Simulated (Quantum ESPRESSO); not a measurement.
# TbNi₅ seen along its three axes

TbNi₅ (space group P6/mmm, No. 191), a = 4.756 Å and c = 3.829 Å. Cell and atoms were relaxed with LDA in Quantum ESPRESSO.

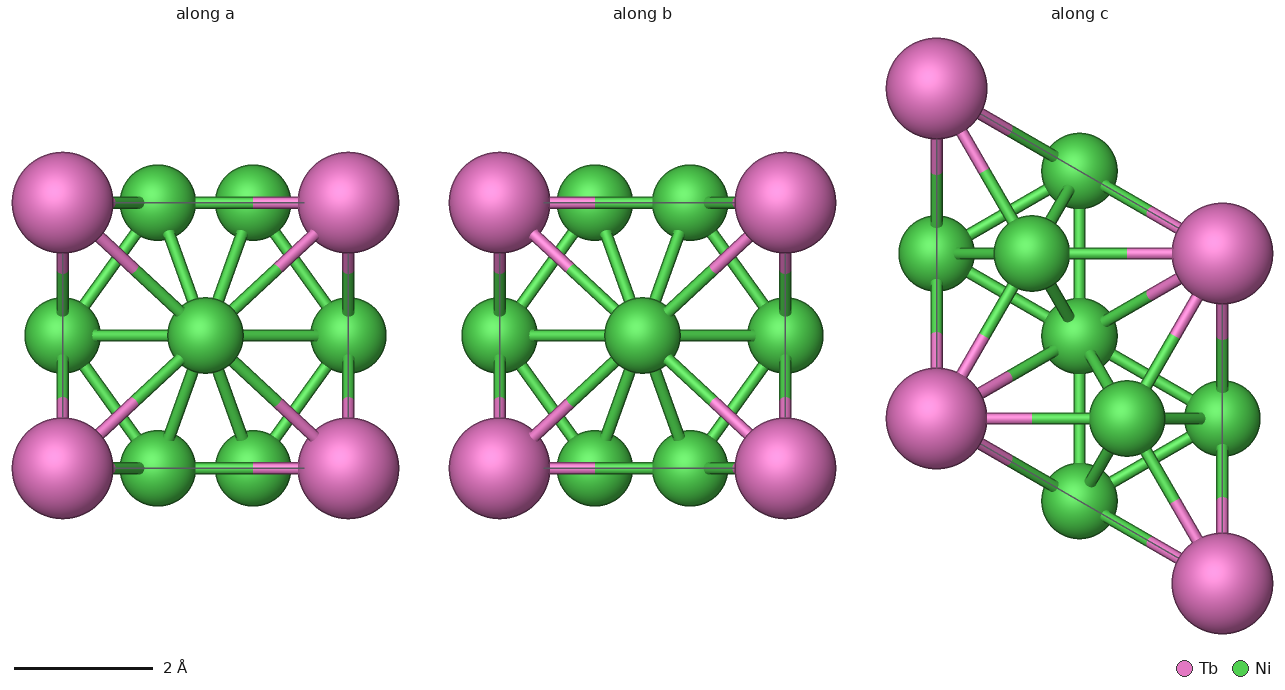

Down c the outline of the cell is a rhombus with angles of 60° and 120°, 4.76 Å on a side. The other two views show the cell's height c = 3.83 Å.

Atoms that lie behind one another merge in such a view: the 17 balls drawn show at 11 places down a, 11 places down b and 11 places down c.

The run (Quantum ESPRESSO's pw.x, cell relaxation, LDA, spin-polarised, TbNi5, 6 atoms, k-mesh 6×6×6, cutoff 1333.4 eV) took 21 min on 4 MPI ranks of Intel Xeon 6975P-C (Granite Rapids), shared host.

[This study's Quantum ESPRESSO runs used version 7.5.]
